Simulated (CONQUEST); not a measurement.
Density-of-states run of ZnAg

- system: ZnAg (slab, 12 atoms in the cell)
- method: Kohn-Sham DFT of a periodic cell, LDA, PseudoDojo NC LDA, no spin polarisation (CONQUEST 1.3)

The structure derives from a Materials Project entry. It belongs to a series of runs on one base structure; here: the (0 0 1) slab of ZnAg, cut from the database cell, not relaxed.

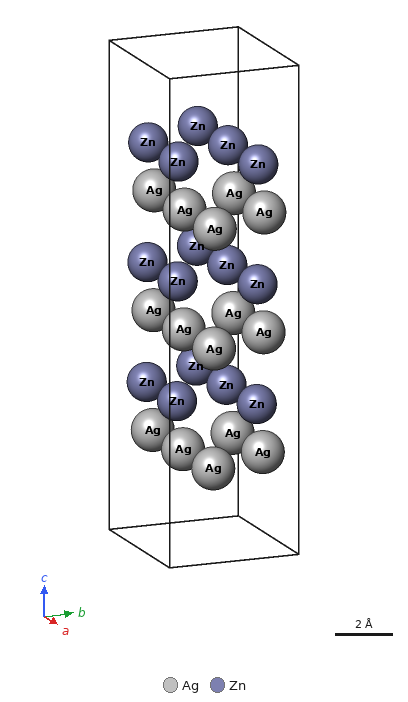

Fig. 1: The structure as given in the input (spheres-only view of the 2 × 1 repeat of the cell, with the vacuum cut short, seen slightly off an axis). An atom can appear more than once, as a periodic image.

### Input file
```
IO.Title ZnAg
IO.Coordinates coords.dat
IO.FractionalAtomicCoords F
IO.Iprint 2
IO.Iprint_init 1
General.NumberOfSpecies 2
General.PseudopotentialType hamann
AtomMove.TypeOfRun static
AtomMove.FullStress T
Grid.GridCutoff 120
DM.SolutionMethod diagon
Diag.MPMesh T
Diag.GammaCentred T
Diag.MPMeshX 8
Diag.MPMeshY 5
Diag.MPMeshZ 1
Diag.kT 0.00099223
minE.SCTolerance 1e-6
SC.MaxIters 100
IO.AtomChargeOutput T
SC.KerkerPreCondition T
SC.KerkerFactor 0.3
SC.LinearMixingFactor 0.3
IO.writeDOS T
IO.write_proj_DOS T
%block ChemicalSpeciesLabel
1 107.870 Ag
2 65.390 Zn
%endblock
```

Machine: 1 thread of AMD EPYC (Zen 3), 24 GiB of memory available, shared host.

Command:
```bash
Conquest, then PostProcessCQ with the Process lines added to Conquest_input
```

### What the program printed
```
Simulation cell dimensions:     5.4286 a0 x     9.4007 a0 x    49.2158 a0

      Atomic coordinates (a0)
         Atom         X         Y         Z  Species
            1    0.0000    3.1747   14.1729        1
            2    2.7143    7.8750   14.1729        1
            3    0.0000    6.3359   18.3469        2
            4    2.7143    1.6355   18.3469        2
            5    0.0000    3.2295   22.5209        1
            6    2.7143    7.9299   22.5209        1
            7    0.0000    6.3907   26.6949        2
            8    2.7143    1.6904   26.6949        2
            9    0.0000    3.2844   30.8689        1
           10    2.7143    7.9848   30.8689        1
           11    0.0000    6.4456   35.0428        2
           12    2.7143    1.7452   35.0428        2

         Monkhorst-Pack mesh:   8 x   5 x   1 gamma-centred
        This calculation includes non-local pseudopotentials,
         with a maximum core radius of      7.24651550

    Job title: ZnAg
    Job to be run: static calculation

    Ground state search:
      Support functions represented with PAO basis
      1:1 PAO to SF mapping
      Non-spin-polarised electrons
      Solving for the K matrix using diagonalisation
      Using Fermi-Dirac smearing

    Integration grid size:     32 x   48 x  256

    Integration grid spacing:  0.170 a0 x 0.196 a0 x 0.192 a0

    Number of species:  2
    --------------------------------------------------------
    |   #  mass (au)  Charge (e)  SF Rad (a0)  NSF  Label  |
    --------------------------------------------------------
    |   1    107.870      19.000        7.638   13  Ag     |
    |   2     65.390      20.000        6.463   13  Zn     |
    --------------------------------------------------------
          SCF tolerance:                 0.00000100
          SCF iterations:               100

    LibXC version:  6. 2. 2
    Using the LDA functional Slater exchange
    Using the LDA functional Perdew & Wang

           radial cut-off to be used is taken to be max PAO cut-off radius for this species:    7.246516

           greatest ang. mom. for making density from PAOs:  2

           radial cut-off to be used is taken to be max PAO cut-off radius for this species:    6.178737

           greatest ang. mom. for making density from PAOs:  2
    Minimum blocs/proc is     6144. Maximum blocs/proc is     6144
    set_atom_dens: In set_atomic_density, electrons :     234.000000000000
 matrix_size & matrix_size_padH =          156         156

    Screened ion int: energy:   -1850.946993825273 Ha

    new_SC_potl: Starting.  Tolerance:  0.10000E-05

    PulayMixSC: Starting Pulay mixing, A_up =  0.300 A_dn =  0.300
    PulayMixSC: Spin non-polarised calculation.
    PulayMixSC: with Kerker preconditioning, q0 =  0.300
          Harris-Foulkes Energy            :     -2183.315457803986646 Ha
          GroundState Energy (E-(1/2)TS)   :     -2183.315755480425651 Ha
          Free Energy (E-TS)               :     -2183.316053156864655 Ha
          DFT Total Energy                 :     -2183.063342136725169 Ha
          Total number of electrons        :       233.999999999998977
    PulayMixSC: Pulay iteration     1 residual:              0.82760E-03
          Harris-Foulkes Energy            :     -2183.283830187299827 Ha
          GroundState Energy (E-(1/2)TS)   :     -2183.284135410852741 Ha
          Free Energy (E-TS)               :     -2183.284440634405655 Ha
          DFT Total Energy                 :     -2183.116107468487826 Ha
          Total number of electrons        :       234.000048350599286
    PulayMixSC: Pulay iteration     2 residual:              0.64783E-03
          Harris-Foulkes Energy            :     -2183.229978706929614 Ha
          GroundState Energy (E-(1/2)TS)   :     -2183.230195910912698 Ha
          Free Energy (E-TS)               :     -2183.230413114895327 Ha
          DFT Total Energy                 :     -2183.192541046377301 Ha
          Total number of electrons        :       234.000185594779765
    PulayMixSC: Pulay iteration     3 residual:              0.21129E-03
          Harris-Foulkes Energy            :     -2183.223962999156356 Ha
          GroundState Energy (E-(1/2)TS)   :     -2183.224198156830425 Ha
          Free Energy (E-TS)               :     -2183.224433314504950 Ha
          DFT Total Energy                 :     -2183.207568761082712 Ha
          Total number of electrons        :       234.000184147113060
    PulayMixSC: Pulay iteration     4 residual:              0.11524E-03
          Harris-Foulkes Energy            :     -2183.222553311160482 Ha
          GroundState Energy (E-(1/2)TS)   :     -2183.222792106289489 Ha
          Free Energy (E-TS)               :     -2183.223030901418497 Ha
          DFT Total Energy                 :     -2183.211810383676493 Ha
          Total number of electrons        :       234.000146034583821
    PulayMixSC: Pulay iteration     5 residual:              0.53483E-04
          Harris-Foulkes Energy            :     -2183.221897077748508 Ha
          GroundState Energy (E-(1/2)TS)   :     -2183.222145493261905 Ha
          Free Energy (E-TS)               :     -2183.222393908774848 Ha
          DFT Total Energy                 :     -2183.216191919246739 Ha
          Total number of electrons        :       234.000155254865916
    PulayMixSC: Pulay iteration     6 residual:              0.25839E-04
          Harris-Foulkes Energy            :     -2183.221832928361437 Ha
          GroundState Energy (E-(1/2)TS)   :     -2183.222083453666528 Ha
          Free Energy (E-TS)               :     -2183.222333978971164 Ha
          DFT Total Energy                 :     -2183.216867176759479 Ha
          Total number of electrons        :       234.000157469158864
    PulayMixSC: Pulay iteration     7 residual:              0.23167E-04
          Harris-Foulkes Energy            :     -2183.221683529834991 Ha
          GroundState Energy (E-(1/2)TS)   :     -2183.221940428698417 Ha
          Free Energy (E-TS)               :     -2183.222197327561844 Ha
          DFT Total Energy                 :     -2183.218853459539332 Ha
          Total number of electrons        :       234.000153425585921
    PulayMixSC: Pulay iteration     8 residual:              0.14548E-04
          Harris-Foulkes Energy            :     -2183.221671017744029 Ha
          GroundState Energy (E-(1/2)TS)   :     -2183.221928528964781 Ha
          Free Energy (E-TS)               :     -2183.222186040185534 Ha
          DFT Total Energy                 :     -2183.219060732131311 Ha
          Total number of electrons        :       234.000153110984968
    PulayMixSC: Pulay iteration     9 residual:              0.13805E-04
          Harris-Foulkes Energy            :     -2183.221715745405618 Ha
          GroundState Energy (E-(1/2)TS)   :     -2183.221975678114177 Ha
          Free Energy (E-TS)               :     -2183.222235610822736 Ha
          DFT Total Energy                 :     -2183.219944300112729 Ha
          Total number of electrons        :       234.000150883989335
    PulayMixSC: Pulay iteration    10 residual:              0.10990E-04
          Harris-Foulkes Energy            :     -2183.221675890615188 Ha
          GroundState Energy (E-(1/2)TS)   :     -2183.221938868754933 Ha
          Free Energy (E-TS)               :     -2183.222201846894222 Ha
          DFT Total Energy                 :     -2183.220522544976575 Ha
          Total number of electrons        :       234.000156824487505
[... 49 further cycles ...]
    PulayMixSC: Pulay iteration    60 residual:              0.11515E-05
          Harris-Foulkes Energy            :     -2183.221407085482497 Ha
          GroundState Energy (E-(1/2)TS)   :     -2183.221674205954969 Ha
          Free Energy (E-TS)               :     -2183.221941326427441 Ha
          DFT Total Energy                 :     -2183.221368310800244 Ha
          Total number of electrons        :       234.000152041940140
    PulayMixSC: Pulay iteration    61 residual:              0.11203E-05
          Harris-Foulkes Energy            :     -2183.221406042063791 Ha
          GroundState Energy (E-(1/2)TS)   :     -2183.221673173032741 Ha
          Free Energy (E-TS)               :     -2183.221940304001691 Ha
          DFT Total Energy                 :     -2183.221368218131829 Ha
          Total number of electrons        :       234.000151006851524
    PulayMixSC: Pulay iteration    62 residual:              0.11066E-05
          Harris-Foulkes Energy            :     -2183.221404759140114 Ha
          GroundState Energy (E-(1/2)TS)   :     -2183.221671855077602 Ha
          Free Energy (E-TS)               :     -2183.221938951014636 Ha
          DFT Total Energy                 :     -2183.221368496107971 Ha
          Total number of electrons        :       234.000149746502757
    PulayMixSC: Pulay iteration    63 residual:              0.10784E-05
          Harris-Foulkes Energy            :     -2183.221404253914898 Ha
          GroundState Energy (E-(1/2)TS)   :     -2183.221671316598986 Ha
          Free Energy (E-TS)               :     -2183.221938379283074 Ha
          DFT Total Energy                 :     -2183.221368590377097 Ha
          Total number of electrons        :       234.000151166314481
    PulayMixSC: Pulay iteration    64 residual:              0.10661E-05
          Harris-Foulkes Energy            :     -2183.221403800132066 Ha
          GroundState Energy (E-(1/2)TS)   :     -2183.221670747494045 Ha
          Free Energy (E-TS)               :     -2183.221937694856024 Ha
          DFT Total Energy                 :     -2183.221368934266138 Ha
          Total number of electrons        :       234.000151980248859
    PulayMixSC: Pulay iteration    65 residual:              0.10408E-05
          Harris-Foulkes Energy            :     -2183.221403439086771 Ha
          GroundState Energy (E-(1/2)TS)   :     -2183.221670336982697 Ha
          Free Energy (E-TS)               :     -2183.221937234878624 Ha
          DFT Total Energy                 :     -2183.221368729609821 Ha
          Total number of electrons        :       234.000152344900926
    PulayMixSC: Pulay iteration    66 residual:              0.10317E-05
          Harris-Foulkes Energy            :     -2183.221402990451679 Ha
          GroundState Energy (E-(1/2)TS)   :     -2183.221669799830124 Ha
          Free Energy (E-TS)               :     -2183.221936609208569 Ha
          DFT Total Energy                 :     -2183.221368536021146 Ha
          Total number of electrons        :       234.000154053475228
    PulayMixSC: Pulay iteration    67 residual:              0.10099E-05
          Harris-Foulkes Energy            :     -2183.221402843392752 Ha
          GroundState Energy (E-(1/2)TS)   :     -2183.221669639753600 Ha
          Free Energy (E-TS)               :     -2183.221936436113992 Ha
          DFT Total Energy                 :     -2183.221368609798446 Ha
          Total number of electrons        :       234.000154658406331
    PulayMixSC: Pulay iteration    68 residual:              0.10014E-05
          Harris-Foulkes Energy            :     -2183.221402046501680 Ha
          GroundState Energy (E-(1/2)TS)   :     -2183.221668851482718 Ha
          Free Energy (E-TS)               :     -2183.221935656464211 Ha
          DFT Total Energy                 :     -2183.221368490717850 Ha
          Total number of electrons        :       234.000153757629221
    PulayMixSC: Pulay iteration    69 residual:              0.98372E-06
    PulayMixSC: Reached SCF tolerance of  0.98372E-06 after     69 iterations
      | Number of electrons      =       234.000154
      |* band energy as 2Tr[K.H] =      -342.705870708475345 Ha
      |  screened ion-ion energy =     -1850.946993825272784 Ha
      |  Ha correction           =        14.754474585600970 Ha
      |  XC correction           =        -4.323201385568530 Ha
      | GS Energy as E-(1/2)TS   =     -2183.221668851482718 Ha
      | Free Energy as E-TS      =     -2183.221935656464211 Ha
      |* Harris-Foulkes energy   =     -2183.221402046501680 Ha
      |* DFT total energy        =     -2183.221368490717850 Ha
      |  estimated accuracy      =        -0.000033555783830 Ha
    get_E_and_F: Change in energy during last step of electronic optimisation:  0.79689E-06

    BIBLIOGRAPHY: Please consider citing the following references in the conquest.bib file

    CONQUEST:         Bowler2002pt, Miyazaki2004, Nakata2020
    Basis:            Bowler2019
    DM:               Bowler:2006xr
    Pseudopotentials: Hamann2013, Bowler2019
    XC references from LibXC:
      P. A. M. Dirac.,  Math. Proc. Cambridge Philos. Soc. 26, 376 (1930)
```

### File coords.dat
```
    5.4285659432     0.0000000000     0.0000000000
    0.0000000000     9.4007300532     0.0000000000
    0.0000000000     0.0000000000    49.2157808413
12
  0.0000000000   3.1746562923  14.1729459367 1 T T T
  2.7142829716   7.8750213189  14.1729459367 1 T T T
  0.0000000000   6.3358589459  18.3469094380 2 T T T
  2.7142829716   1.6354939194  18.3469094380 2 T T T
  0.0000000000   3.2295300457  22.5209086700 1 T T T
  2.7142829716   7.9298950723  22.5209086700 1 T T T
  0.0000000000   6.3907326994  26.6948721713 2 T T T
  2.7142829716   1.6903676728  26.6948721713 2 T T T
  0.0000000000   3.2844038086  30.8688714033 1 T T T
  2.7142829716   7.9847688352  30.8688714033 1 T T T
  0.0000000000   6.4456064623  35.0428349046 2 T T T
  2.7142829716   1.7452414357  35.0428349046 2 T T T
```

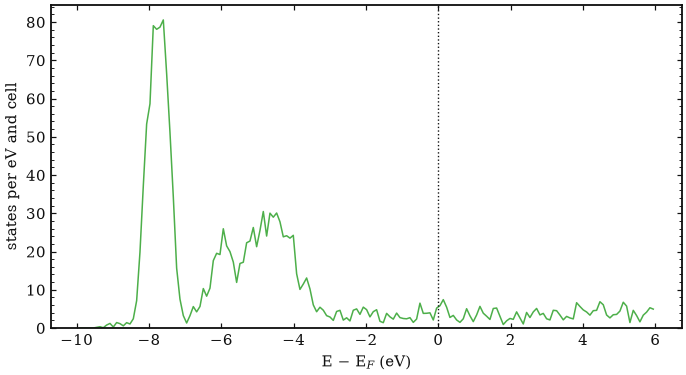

Fig. 2: Density of states from the levels on the mesh of the run, whose fine structure reflects that mesh, with energies from the Fermi level of the run. At the top of the window the curve may fall because the computed bands end.

### Key numbers

```csv
quantity,value
outcome,converged
electrons treated,234
free energy,−59408.4954 eV
gap on the k-point mesh,none (metallic)
wall time,5.2 min
peak memory,1.2 GiB
```

Points of doubt noted for this run: small atomic basis.
